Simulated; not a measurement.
# GaP₂H (singlet): one geometry, many settings at distance P2–P3 = 1.790 Å

What do other methods and options give for GaP₂H (singlet) at this geometry, and how long do they take?

Computed with an electronic-structure code, Gaussian basis. Level: the settings change from run to run.

37 further runs of the same task are left out: 2 for a mislabelled method, 2 for a known fault of the program, 26 that didn't finish, 7 set aside as unsound or not needed.

## Step 1: What is computed

The geometry derives from a PBE0/def2-TZVP stationary point (not a proven minimum). One bond is set to the value named and the two fragments are kept rigid. No spin-orbit coupling is included. The filled d shell of Ga may be among the frozen orbitals whatever the setting's name suggests; the logs give the count.

4 atoms, charge 0, spin multiplicity 1.

Atoms are counted from 1 here; the program's logs count them from 0.

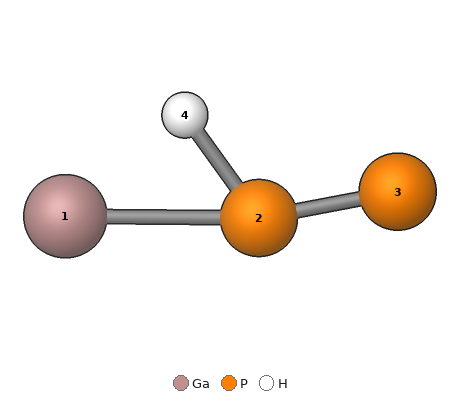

The geometry (gallium pink, phosphorus orange, hydrogen white); atoms are numbered from 1 in the order of the file.

## Step 2: CCSD(T) on RHF/cc-pVDZ

The input, in.yaml:

```yaml
crystal:
  periodic: [false, false, false]
  atoms:
    - {symbol: Ga, position_ang: [-0.000007, -0.258998, 2.065866]}
    - {symbol: P, position_ang: [0.000002, -0.441871, -0.379060]}
    - {symbol: P, position_ang: [-0.000009, -0.223060, -2.155636]}
    - {symbol: H, position_ang: [0.000015, 0.923930, 0.468829]}
basis:
  gaussian: {orbitals: cc-pVDZ}
magnetization: {spin_polarized: false}
correlation: {method: ccsd_t, electrons: outside_noble_gas}
scf: {lower_state_search: off}
output: {forces: true}
```

Started as:

```sh
$ dft run in.yaml --threads 1 --pin off --events-out ev --progress --plain --max-ram 2393MiB
```

Output (excerpt; [...] marks lines left out):

```text
Functional definition: HF
  name "HF"
  cite "Fock, Z. Phys. 61, 126 (1930) doi:10.1007/BF01340294"
  parent pbe
[...]
752 factors; integrals over basis functions are off by at most 9.8e-4 eV
[...]
mean field -70890.83731465 eV, -2605.1902197781 hartree, gradient 2.2e-6 eV, S^2 0.000000; 0 other end points of the search recorded, 0 dependent functions left out; unrestricted orbitals would lower it
24 core orbitals not correlated: weight in the atoms' cores, before any rotation towards them, 0.999 or more for the frozen orbitals, at most 0.001 for the correlated occupied ones
reference -70890.83731465 eV, -2605.1902197781 hartree; 7, 7 occupied and 37, 37 virtual orbitals, 752 factors
second order -7.57636362 eV of doubles, -0.00000000 eV of singles
cycle   1  -8.11060266 eV  change   -5.3e-1 eV  update   1.1e-1
[...]
cycle  13  -8.54297470 eV  change   -3.1e-6 eV  update   1.5e-6
perturbative correction -0.43365232 eV, -0.0159364288 hartree
[...]
Total energy: -70899.81394167 eV, -2605.5201047363 hartree
Atom 0 at    -0.000007    -0.258998     2.065866 Å, force     0.000001     0.145031     0.411746 eV/Å
Atom 1 at     0.000002    -0.441871    -0.379060 Å, force     0.000046    -1.437213     7.216838 eV/Å
Atom 2 at    -0.000009    -0.223060    -2.155636 Å, force    -0.000051     0.886460    -8.254268 eV/Å
Atom 3 at     0.000015     0.923930     0.468829 Å, force     0.000004     0.405721     0.625684 eV/Å
Dipole moment:     0.000000    -0.032269     0.503647 e Å
Checks for a lower state left out: starts, cluster_reference, orbital_swaps, neighbouring_geometries, increment
```

Wall time 3.7 s (1 thread of Arm Neoverse V2, shared host).

From the report: correlation -8.9766 eV; T1 0.025; largest double amplitude 0.07.

## Step 3: CCSDT/STO-3G

in.yaml, as its differences from that of step 2:

```diff
@@ -8,6 +8,6 @@
 basis:
-  gaussian: {orbitals: cc-pVDZ}
-magnetization: {spin_polarized: false}
-correlation: {method: ccsd_t, electrons: outside_noble_gas}
+  gaussian: {orbitals: STO-3G}
+magnetization: {spin_polarized: true, initial_magnetization: 0}
+hamiltonian: {xc: {name: PBE}, pseudopotentials: {relativity: scalar}}
+correlation: {method: ccsdt, electrons: outside_noble_gas}
 scf: {lower_state_search: off}
-output: {forces: true}
```

Same command.

Output (excerpt; [...] marks lines left out):

```text
Functional definition: PBE
  name "PBE"
  cite "Perdew, Burke & Ernzerhof, Phys. Rev. Lett. 77, 3865 (1996) doi:10.1103/PhysRevLett.77.3865"
  parent pbe
[...]
558 factors; integrals over basis functions are off by at most 3.7e-8 eV
[...]
mean field -70557.48624735 eV, -2592.9397940083 hartree, gradient 2.0e-6 eV, S^2 0.781907; 0 other end points of the search recorded, 0 dependent functions left out
24 core orbitals not correlated, not the lowest: weight in the atoms' cores, before any rotation towards them, 0.318 or more for the frozen orbitals, at most 0.237 for the correlated occupied ones
reference -70507.16441954 eV, -2591.0905009455 hartree; 7, 7 occupied and 6, 6 virtual orbitals, 558 factors
second order -4.40426892 eV of doubles, -0.24849154 eV of singles
cycle   1  -4.28450747 eV  change    3.5e-1 eV  update   1.7e-1
[...]
cycle  20  -4.98450752 eV  change   -5.9e-7 eV  update   1.1e-6
Total energy: -70512.14892706 eV, -2591.2736782182 hartree
Relativity: scalar
Checks for a lower state left out: stability, starts, cluster_reference, orbital_swaps, neighbouring_geometries, increment
```

Run time: 9.5 s. Hardware: 1 thread of Arm Neoverse V2, shared host.

From the report: ⟨S²⟩ of the determinant 0.782 (pure singlet: 0.00); correlation -4.9845 eV; T1 0.025; largest double amplitude 0.22. The determinant is far from a pure spin state, so its energy mixes those of several spin states (harmless only where they are near-degenerate, as at dissociation). The orbitals are Kohn-Sham ones, so correlation energy and T1 don't compare with those on Hartree-Fock orbitals.

## Step 4: CCSD(T) on UHF/cc-pVDZ

in.yaml, as its differences from that of step 3:

```diff
@@ -8,6 +8,5 @@
 basis:
-  gaussian: {orbitals: STO-3G}
+  gaussian: {orbitals: cc-pVDZ}
 magnetization: {spin_polarized: true, initial_magnetization: 0}
-hamiltonian: {xc: {name: PBE}, pseudopotentials: {relativity: scalar}}
-correlation: {method: ccsdt, electrons: outside_noble_gas}
-scf: {lower_state_search: off}
+correlation: {method: ccsd_t, electrons: valence}
+accuracy: high
```

Launched as before.

Output (excerpt; [...] marks lines left out):

```text
Functional definition: HF
  name "HF"
  cite "Fock, Z. Phys. 61, 126 (1930) doi:10.1007/BF01340294"
  parent pbe
[...]
1424 factors; integrals over basis functions are off by at most 4.4e-9 eV
[...]
mean field -70890.83760305 eV, -2605.1902303765 hartree, gradient 2.4e-8 eV, S^2 0.027389; 13 other end points of the search recorded, 0 dependent functions left out
determinant -70890.83760305 eV, -2605.1902303765 hartree, with singles and doubles -70899.86966216 eV, -2605.5221524266 hartree
determinant -70890.02883960 eV, -2605.1605088680 hartree, with singles and doubles -70898.66057259 eV, -2605.4777192045 hartree
determinant -70887.60167335 eV, -2605.0713121536 hartree, with singles and doubles -70896.68804683 eV, -2605.4052302199 hartree
determinant -70887.41583681 eV, -2605.0644827865 hartree, with singles and doubles -70896.50714210 eV, -2605.3985820935 hartree
determinant -70890.83744611 eV, -2605.1902246091 hartree, with singles and doubles -70899.87533106 eV, -2605.5223607549 hartree
determinant -70890.83760305 eV, -2605.1902303765 hartree, with singles and doubles -70899.87448413 eV, -2605.5223296306 hartree
determinant -70890.83744611 eV, -2605.1902246091 hartree, with singles and doubles -70899.87508027 eV, -2605.5223515387 hartree
19 core orbitals not correlated: weight in the atoms' cores, before any rotation towards them, 1.000 or more for the frozen orbitals, at most 0.000 for the correlated occupied ones
reference -70890.83744611 eV, -2605.1902246091 hartree; 12, 12 occupied and 37, 37 virtual orbitals, 1424 factors
second order -8.05693185 eV of doubles, -0.00000000 eV of singles
cycle   1  -9.03763084 eV  change    3.3e-6 eV  update   1.8e-6
[...]
cycle  11  -9.03763035 eV  change    1.8e-9 eV  update   2.8e-9
perturbative correction -0.47539468 eV, -0.0174704323 hartree
Total energy: -70900.35047115 eV, -2605.5398218310 hartree
```

Run time: 62 s. Hardware: 1 thread of Arm Neoverse V2, shared host; peak memory 0.35 GiB.

From the report: ⟨S²⟩ of the determinant 0.000 (pure singlet: 0.00); correlation -9.5130 eV; T1 0.020; largest double amplitude 0.07.

## Step 5: All runs side by side

| level | correlated | functions | energy (eV) | time |
| --- | --- | --- | --- | --- |
| CCSD(T) on RHF/cc-pVDZ | outside noble gas | 68 | -70899.8139 | 3.7 s |
| CCSDT/STO-3G (on PBE orbitals, relativity set) | outside noble gas | 37 | -70512.1489 | 9.5 s |
| CCSD(T) on UHF/cc-pVDZ | valence | 68 | -70900.3505 | 62 s |

## Step 6: Results

| quantity | value |
| --- | --- |
| runs | 3 |
| quickest | CCSD(T) on RHF/cc-pVDZ, 3.7 s |
| slowest | CCSD(T) on UHF/cc-pVDZ, 62 s |

What this shows: Total energies in different bases, with other cores or another treatment of relativity can't be set against each other. CCSD(T) on UHF/cc-pVDZ took 17 times as long as CCSD(T) on RHF/cc-pVDZ; the jobs differ in more than the method.
